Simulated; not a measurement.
# Which axis? Three views of Ba₄Ta₂O₉

Ba₄Ta₂O₉ (space group P6₃/m, No. 176), a = 6.046 Å and c = 16.457 Å. Cell and atoms were relaxed with PBEsol.

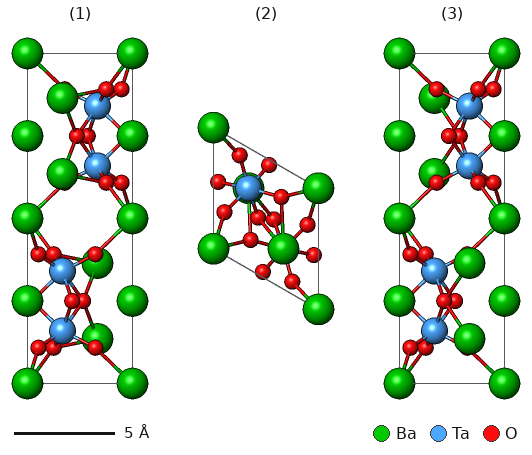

## Read from the plot

1. Which panel looks down c?

## Answers

1. Panel (2). Down c the outline of a hexagonal cell is a rhombus with angles of 60° and 120°, 6.05 Å on a side. The other two show rectangles of 5.24 by 16.46 Å, since a and b make an angle of 120° and so one of them is seen foreshortened.

Atoms that lie behind one another merge in such a view: the 46 balls drawn show at 36 places down a, 36 places down b and 18 places down c.

The structure is taken as given: this run doesn't tell whether it is the form that the compound takes at room conditions.

Measured cost: 2 min on 4 threads of Intel Xeon Platinum 8259CL at 2.50GHz (Skylake/Cascade Lake), shared host (cell relaxation, PBEsol, Ba4Ta2O9, 30 atoms, k-mesh 5×5×2, cutoff 420 eV).
